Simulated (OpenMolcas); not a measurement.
Multiconfigurational calculation for Ti²⁺

Ti²⁺, among 2 point charges of −1 e at 1.9 Å, linear (D∞h), whose field is part of the energies. Computed at this level: state-averaged CASSCF, active space 2 electrons in the shell 3d, basis ANO-RCC-VTZP, DKH2 scalar Hamiltonian, spin-orbit coupling by RASSI with atomic mean-field integrals (OpenMolcas).

**Results in brief**

```
                                 quantity                                                                 value
                                  outcome                                                             converged
      energy of the lowest spin-free term                                                    −853.19809 hartree
    energy of the lowest spin-orbit level                                                    −853.19895 hartree
largest spread among components of a term                                                              0.0 cm⁻¹
                                 hardware  1 thread of Arm Neoverse V2, 24 GiB of memory available, shared host
                                wall time                                                                   5 s
```

**Remarks**

Without dynamic correlation the splittings between terms come out too large, often by 20 to 50 %. Caveats: point charges lack covalency, field too small at true ligand charges.

**Input file**
```
&GATEWAY
Coord
1

Ti 0.0 0.0 0.0
Basis=ANO-RCC-VTZP
Group=XYZ
NoMove
AngMom=0.0 0.0 0.0
AMFI
XField
1 Angstrom 0
0.000000 0.000000 1.900000 -1.000000
&SEWARD
&RASSCF
FileOrb=start.orb
Symmetry=1
Spin=3
nActEl=2 0 0
Inactive=3 6
Ras2=5 0
CIRoot=10 10 1
SDav=10
CIMx=300
Iter=120 100
PrWF=0.3
OrbListing=Nothing
MaxOrb=0
>>> COPY $Project.JobIph JOB001
&RASSCF
FileOrb=start.orb
Symmetry=1
Spin=1
nActEl=2 0 0
Inactive=3 6
Ras2=5 0
CIRoot=15 15 1
SDav=15
CIMx=300
Iter=120 100
PrWF=0.3
OrbListing=Nothing
MaxOrb=0
>>> COPY $Project.JobIph JOB002
&RASSI
NrOfJobIphs=2 10 15
1 2 3 4 5 6 7 8 9 10
1 2 3 4 5 6 7 8 9 10 11 12 13 14 15
IphNames
JOB001
JOB002
EJob
SpinOrbit
DIPRint=1.0
SOCoupling=1000.0
Subsets=2
Property=9
'ANGMOM' 1 'ANGMOM' 2 'ANGMOM' 3 'MLTPL  1' 1 'MLTPL  1' 2 'MLTPL  1' 3
'AMFI' 1 'AMFI' 2 'AMFI' 3
SOProperty=3
'ANGMOM' 1 'ANGMOM' 2 'ANGMOM' 3
```

The file start.orb holds starting orbitals from an earlier step. A driver script formed the levels outside the program, from RASSI's spin-orbit matrix and the active-space energies, averaged over the components of each term or state.

Run as:
```bash
OMP_NUM_THREADS=1 MOLCAS_MEM=1689 MOLCAS_PROJECT=a pymolcas a.inp > a.log  # once for each step of the input, in one work folder
```

**Log (extracts)**
```
--- SEWARD ---
Basis set label: TI.ANO-RCC...6S5P3D2F1G.

      Electronic valence basis set:
      ------------------
      Associated Effective Charge  22.000000 au
      Associated Actual Charge     22.000000 au
      Nuclear Model: Point charge

      Shell  nPrim  nBasis  Cartesian Spherical Contaminant
         s      21       6        X
         p      15       5        X
         d      10       3                 X
         f       6       2                 X
         g       4       1                 X
                  Relativistic Douglas-Kroll-Hess integrals:
                    - DKH order of Hamiltonian: 2
                    - DKH order of Properties : 0
                  Atomic mean-field integrals
--- RASSCF ---
Wave function specifications:
      -----------------------------

      Number of closed shell electrons          18
      Number of electrons in active shells       2
      Max number of holes in RAS1 space          0
      Max nr of electrons in RAS3 space          0
      Number of inactive orbitals                9
      Number of active orbitals                  5
      Number of secondary orbitals              45
      Spin quantum number                      1.0
      State symmetry                             1
Orbital specifications:
      -----------------------

      Symmetry species                           1   2
                                                ag  au
      Frozen orbitals                            0   0
      Inactive orbitals                          3   6
      Active orbitals                            5   0
      RAS1 orbitals                              0   0
      RAS2 orbitals                              5   0
      RAS3 orbitals                              0   0
      Secondary orbitals                        22  23
      Deleted orbitals                           0   0
      Number of basis functions                 30  29
      Number of CSFs                            10
      Number of root(s) required                10
      Iter CI   SX   CI       RASSCF       Energy    max ROT     max BLB   max BLB  Level Ln srch  Step   QN
          iter iter root      energy       change     param      element    value   shift minimum  type update
 Nr of preliminary CI iterations:   1
        1   1   10    0  -853.14023088    0.00E+00   1.02E-01*   6  12 2 -7.95E-02*  0.50   0.00    SX    NO
        2   1   10    0  -853.16328997   -2.31E-02*  7.36E-02    5  11 2  3.61E-02*  0.53   0.00    SX    NO
        3   1    9    0  -853.16704736   -3.76E-03*  5.23E-02    6   9 1  1.09E-02*  0.51   0.00    SX    NO
        4   1    9    0  -853.16837939   -1.33E-03*  3.90E-02    6   9 1  7.84E-03*  0.50   0.00    SX    NO
        5   1    8    0  -853.16904474   -6.65E-04*  5.19E-02    6   9 1  5.78E-03*  0.50   2.50    LS   YES
        6   1    9    0  -853.16961326   -5.69E-04*  4.82E-02    5  11 2 -3.93E-03*  0.48   2.03    LS   YES
        7   1    9    0  -853.16981097   -1.98E-04*  1.44E-02    5  11 2 -7.58E-03*  0.47   1.12    QN   YES
        8   1    9    0  -853.16990573   -9.48E-05*  9.06E-03    5  11 2 -2.08E-03*  0.47   1.64    LS   YES
        9   1    8    0  -853.16992275   -1.70E-05* -2.00E-03    6  12 2  1.90E-03*  0.47   1.02    QN   YES
       10   1    7    0  -853.16992980   -7.05E-06* -4.46E-04    4   7 2  2.76E-04*  0.47   1.01    QN   YES
       11   1    6    0  -853.16992997   -1.69E-07*  1.08E-04    4   7 2  5.92E-05   0.47   1.23    QN   YES
       12   1    5    0  -853.16992998   -1.15E-08* -2.61E-05    6   9 2  4.48E-06   0.47   1.07    QN   YES
       13   1    4    0  -853.16992998   -1.68E-10  -2.36E-06    3   6 1  8.31E-07   0.47   1.15    QN   YES
      Convergence after 13 iterations
       14   1    4    0  -853.16992998   -5.46E-12  -2.36E-06    6  12 2 -2.47E-07   0.47   1.15    QN   YES
      Natural orbitals and occupation numbers for root  1
      sym 1:   0.500000   0.500000   0.000000   0.500000   0.500000
      Natural orbitals and occupation numbers for root  2
      sym 1:   0.500000   0.500000  -0.000000   0.500000   0.500000
      Natural orbitals and occupation numbers for root  3
      sym 1:   0.780559   0.219441   0.000000   0.219441   0.780559
::    RASSCF root number  1 Total energy:   -853.19809093
::    RASSCF root number  2 Total energy:   -853.19809093
::    RASSCF root number  3 Total energy:   -853.19755971
::    RASSCF root number  4 Total energy:   -853.18605895
::    RASSCF root number  5 Total energy:   -853.18605895
::    RASSCF root number  6 Total energy:   -853.18587059
::    RASSCF root number  7 Total energy:   -853.18587059
::    RASSCF root number  8 Total energy:   -853.13991632
::    RASSCF root number  9 Total energy:   -853.11089142
::    RASSCF root number 10 Total energy:   -853.11089142
--- RASSCF ---
Wave function specifications:
      -----------------------------

      Number of closed shell electrons          18
      Number of electrons in active shells       2
      Max number of holes in RAS1 space          0
      Max nr of electrons in RAS3 space          0
      Number of inactive orbitals                9
      Number of active orbitals                  5
      Number of secondary orbitals              45
      Spin quantum number                      0.0
      State symmetry                             1
Orbital specifications:
      -----------------------

      Symmetry species                           1   2
                                                ag  au
      Frozen orbitals                            0   0
      Inactive orbitals                          3   6
      Active orbitals                            5   0
      RAS1 orbitals                              0   0
      RAS2 orbitals                              5   0
      RAS3 orbitals                              0   0
      Secondary orbitals                        22  23
      Deleted orbitals                           0   0
      Number of basis functions                 30  29
      Number of CSFs                            15
      Number of root(s) required                15
      Iter CI   SX   CI       RASSCF       Energy    max ROT     max BLB   max BLB  Level Ln srch  Step   QN
          iter iter root      energy       change     param      element    value   shift minimum  type update
 Nr of preliminary CI iterations:   1
        1   1    9    0  -853.11350378    0.00E+00  -1.83E-02    7  15 1 -7.50E-03*  0.47   0.00    SX    NO
        2   1    9    0  -853.11423534   -7.32E-04*  6.75E-03    5  11 2 -7.91E-03*  0.45   0.00    SX    NO
        3   1    9    0  -853.11435248   -1.17E-04*  5.09E-03    4  10 2 -1.75E-03*  0.45   0.00    SX    NO
        4   1    8    0  -853.11438217   -2.97E-05*  3.52E-03    4  10 2 -1.19E-03*  0.45   0.00    SX    NO
        5   1    8    0  -853.11439316   -1.10E-05*  5.20E-03    6  12 2 -5.27E-04*  0.45   2.50    LS   YES
        6   1    7    0  -853.11440102   -7.86E-06* -2.74E-03    4  10 2  5.03E-04*  0.45   1.28    QN   YES
        7   1    7    0  -853.11440305   -2.02E-06* -1.46E-03    5  11 2  2.07E-04*  0.44   1.54    LS   YES
        8   1    7    0  -853.11440333   -2.80E-07* -4.05E-04    3  12 2  1.51E-04*  0.44   1.00    QN   YES
        9   1    6    0  -853.11440362   -2.93E-07*  1.17E-04    5  11 2  7.43E-05   0.44   1.28    QN   YES
       10   1    4    0  -853.11440364   -1.94E-08*  7.28E-06    6  12 2 -1.43E-05   0.44   0.97    QN   YES
       11   1    3    0  -853.11440364   -1.08E-10   8.02E-07    4   7 2 -1.55E-06   0.44   0.97    QN   YES
      Convergence after 11 iterations
       12   1    3    0  -853.11440364   -1.82E-12   8.02E-07    4   7 2 -3.53E-07   0.44   0.97    QN   YES
      Natural orbitals and occupation numbers for root  1
      sym 1:   0.791308   0.791308   0.110668   0.110668   0.196047
      Natural orbitals and occupation numbers for root  2
      sym 1:   1.000000   1.000000   0.000000  -0.000000   0.000000
      Natural orbitals and occupation numbers for root  3
      sym 1:   1.000000   1.000000  -0.000000  -0.000000   0.000000
::    RASSCF root number  1 Total energy:   -853.16316746
::    RASSCF root number  2 Total energy:   -853.15694357
::    RASSCF root number  3 Total energy:   -853.15694357
::    RASSCF root number  4 Total energy:   -853.14808798
::    RASSCF root number  5 Total energy:   -853.14808798
::    RASSCF root number  6 Total energy:   -853.12685371
::    RASSCF root number  7 Total energy:   -853.12685371
::    RASSCF root number  8 Total energy:   -853.12189584
::    RASSCF root number  9 Total energy:   -853.12189584
::    RASSCF root number 10 Total energy:   -853.09560250
::    RASSCF root number 11 Total energy:   -853.09560250
::    RASSCF root number 12 Total energy:   -853.08813719
::    RASSCF root number 13 Total energy:   -853.08813719
::    RASSCF root number 14 Total energy:   -853.08020869
::    RASSCF root number 15 Total energy:   -852.99763686
--- RASSI ---
SPIN-FREE ENERGIES:
  (Shifted by EMIN (a.u.) =       -853.1980909327)

 SF State       Relative EMIN(au)   Rel lowest level(eV)    D:o, cm**(-1)      L_eff

     1             0.0000000000        0.0000000000              0.0000         2.9
     2             0.0000000000        0.0000000000              0.0000         2.9
     3             0.0005312240        0.0144553402            116.5902         2.4
     4             0.0120319808        0.3274068758           2640.7145         2.8
     5             0.0120319808        0.3274068758           2640.7145         2.8
     6             0.0122203476        0.3325325978           2682.0563         2.9
     7             0.0122203476        0.3325325978           2682.0563         2.9
    11             0.0349234764        0.9503162040           7664.8171         2.0
    12             0.0411473623        1.1196767688           9030.8022         4.0
    13             0.0411473623        1.1196767688           9030.8022         4.0
    14             0.0500029565        1.3606497615          10974.3804         2.0
    15             0.0500029565        1.3606497615          10974.3804         2.0
     8             0.0581746160        1.5830119470          12767.8524         1.7
    16             0.0712372270        1.9384636998          15634.7641         2.3
    17             0.0712372270        1.9384636998          15634.7641         2.3
    18             0.0761950891        2.0733740007          16722.8891         3.9
    19             0.0761950891        2.0733740007          16722.8891         3.9
    10             0.0871995159        2.3728197072          19138.0816         1.2
     9             0.0871995159        2.3728197072          19138.0816         1.2
    20             0.1024884352        2.7888523971          22493.6115         3.6
    21             0.1024884352        2.7888523971          22493.6115         3.6
    22             0.1099537445        2.9919938112          24132.0575         3.6
    23             0.1099537445        2.9919938112          24132.0575         3.6
    24             0.1178822383        3.2077391170          25872.1608         3.6
    25             0.2004540731        5.4546332087          43994.5838         0.2
     Dipole printing threshold changed to   1.00000000E+00
Eigenvalues of complex Hamiltonian:
   -----------------------------------
  (Shifted by EMIN (a.u.) =       -853.1980909327)

 SO State       Relative EMIN(au)   Rel lowest level(eV)    D:o, cm**(-1)     J-value

     1            -0.0008563681        0.0000000000              0.0000         1.4
     2            -0.0008563681        0.0000000000              0.0000         1.4
     3            -0.0000170533        0.0228389199            184.2083         1.6
     4            -0.0000170533        0.0228389199            184.2083         1.6
     5             0.0004446473        0.0354024326            285.5399         2.6
     6             0.0005016431        0.0369533679            298.0490         2.5
     7             0.0005016431        0.0369533679            298.0490         2.5
     8             0.0008262763        0.0457870873            369.2978         1.4
     9             0.0008262763        0.0457870873            369.2978         1.4
    10             0.0112417844        0.3292075008           2655.2376         1.9
    11             0.0112417844        0.3292075008           2655.2376         1.9
    12             0.0116858766        0.3412918648           2752.7045         2.0
    13             0.0116858766        0.3412918648           2752.7045         2.0
    14             0.0117717966        0.3436298679           2771.5618         2.8
    15             0.0118177413        0.3448800858           2781.6455         2.9
    16             0.0124706929        0.3626478050           2924.9518         3.3
    17             0.0124706929        0.3626478050           2924.9518         3.3
    18             0.0127776585        0.3710007629           2992.3230         2.4
    19             0.0127776585        0.3710007629           2992.3230         2.4
    20             0.0128361866        0.3725933938           3005.1684         3.3
    21             0.0128361866        0.3725933938           3005.1684         3.3
    22             0.0349520341        0.9743962642           7859.0359         2.0
    23             0.0411549474        1.1431861319           9220.4180         1.6
    24             0.0411549474        1.1431861319           9220.4180         1.6
    25             0.0499766981        1.3832381992          11156.5685         1.8
    26             0.0499766981        1.3832381992          11156.5685         1.8
    27             0.0581718054        1.6062384285          12955.1866         2.1
    28             0.0582150183        1.6074143120          12964.6708         1.9
    29             0.0582150183        1.6074143120          12964.6708         1.9
    30             0.0712179393        1.9612418166          15818.4820         1.4
    31             0.0712179393        1.9612418166          15818.4820         1.4
    32             0.0761991088        2.0967863450          16911.7224         2.8
    33             0.0761991088        2.0967863450          16911.7224         2.8
    34             0.0869124609        2.3883115055          19263.0314         1.2
    35             0.0869154227        2.3883921014          19263.6814         1.2
    36             0.0872056105        2.3962885133          19327.3703         1.5
    37             0.0872056105        2.3962885133          19327.3703         1.5
    38             0.0875029222        2.4043787769          19392.6227         1.2
    39             0.0875029222        2.4043787769          19392.6227         1.2
    40             0.1025013659        2.8125072201          22684.4006         3.0
    41             0.1025013659        2.8125072201          22684.4006         3.0
Weights of the five most important spin-orbit-free states for each spin-orbit state.

 SO State  Total energy (au)           Spin-free states, spin, and weights
 -------------------------------------------------------------------------------------------------------
    1        -0.000856       1 1.0  0.4993    2 1.0  0.4993    6 1.0  0.0011    7 1.0  0.0002   16 0.0  0.0001
    2        -0.000856       2 1.0  0.4993    1 1.0  0.4993    7 1.0  0.0011    6 1.0  0.0002   17 0.0  0.0001
    3        -0.000017       2 1.0  0.5401    1 1.0  0.4586    6 1.0  0.0006    7 1.0  0.0006   19 0.0  0.0000
    4        -0.000017       1 1.0  0.5401    2 1.0  0.4586    7 1.0  0.0006    6 1.0  0.0006   18 0.0  0.0000
    5         0.000445       3 1.0  0.9939    5 1.0  0.0027    4 1.0  0.0027   11 0.0  0.0008   24 0.0  0.0000
    6         0.000502       3 1.0  0.9975    4 1.0  0.0021    5 1.0  0.0004   23 0.0  0.0000    7 1.0  0.0000
    7         0.000502       3 1.0  0.9975    5 1.0  0.0021    4 1.0  0.0004   22 0.0  0.0000    6 1.0  0.0000
    8         0.000826       2 1.0  0.4999    1 1.0  0.4999   13 0.0  0.0001   12 0.0  0.0001   16 0.0  0.0000
    9         0.000826       2 1.0  0.4999    1 1.0  0.4999   12 0.0  0.0001   13 0.0  0.0001   16 0.0  0.0000
   10         0.011242       6 1.0  0.3265    7 1.0  0.3265    5 1.0  0.1866    4 1.0  0.1589    3 1.0  0.0010
   11         0.011242       6 1.0  0.3265    7 1.0  0.3265    4 1.0  0.1866    5 1.0  0.1589    3 1.0  0.0010
   12         0.011686       7 1.0  0.5219    5 1.0  0.2371    4 1.0  0.2371    6 1.0  0.0031    1 1.0  0.0004
```

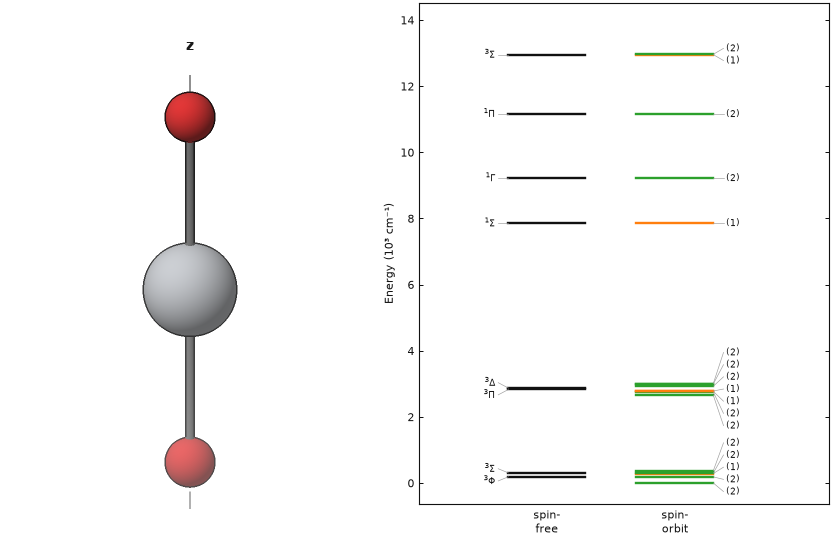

Fig. 1: Ti²⁺ (3d²) among 2 point charges of −1 e at 1.9 Å, arranged as: linear (D∞h), with its levels. Labels give the representation in O, Td, D4 or D3 as the site allows (double group for half-integer spin) where it could be assigned and, in brackets, the degeneracy; spin-free states, where drawn, share the zero of the spin-orbit levels. The ground level is doubly degenerate, 100 % from states of spin multiplicity 3. Its principal g values are 0.00, 0.00 and 2.00, easy-axis. The next level lies at 184 cm⁻¹. The lowest spin-free state is ³Φ, from the free-ion F term; of the same spin there follow at 117 cm⁻¹ (³Σ), 2,640 cm⁻¹ (³Π) and 2,680 cm⁻¹ (³Δ) above it.
